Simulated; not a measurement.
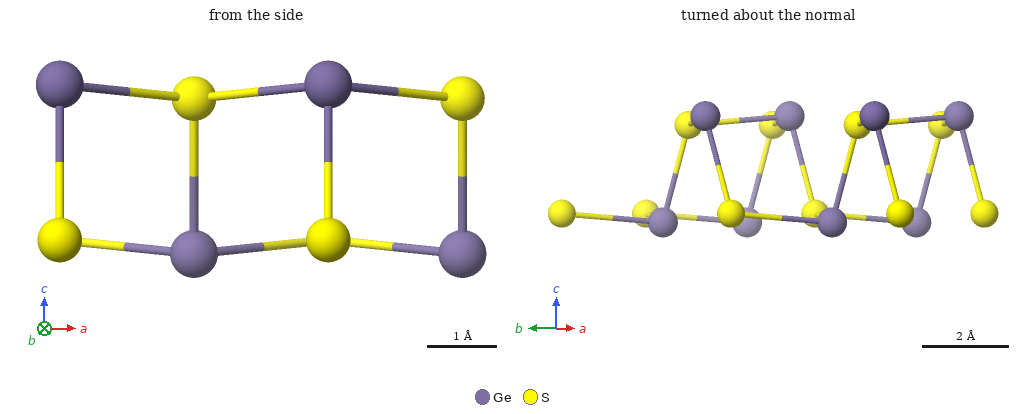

A ball-and-stick picture of a periodic sheet, seen from the side and turned about the normal. The surface normal points up in side views; the vacuum is left out. 2×2 cells are drawn in the plane, with atoms at the edges repeated.

The cell holds 2 Ge, 2 S.

> Name the terminations.

The top face ends in Ge and S, the bottom face in Ge and S. The two faces are alike.

> How thick is it?

About 2.5 Å from the lowest to the highest atom.

> What layers make up the slab, from top to bottom?

Two planes: GeS / GeS.

> How do the atoms link up?

The neighbours of Ge are three S in a trigonal pyramidal arrangement at about 2.4 to 2.5 Å. About every S there are three Ge in a trigonal pyramidal arrangement at about 2.4 to 2.5 Å. The bonds build GeS layers parallel to the surface.

It goes back to a structure as deposited in the Crystallography Open Database, from which a slab or single sheet was cut. The cell was then strained or its atoms displaced on purpose. The atoms were relaxed in a fixed cell with DFT PBE+D3(BJ), scalar-relativistic, plane waves, PAW.

The PBE+D3(BJ) relaxation behind this (4 atoms in its input) took 94 s on 2 threads of Arm Neoverse V1, with a peak memory of 0.79 GiB. Command: `dft run input.yaml --threads 2 --pin off --max-ram 5120MiB --backend cpu --events-out ev --progress --plain --runs-dir out`. The host was shared, so the time is rough. The program was a development build.
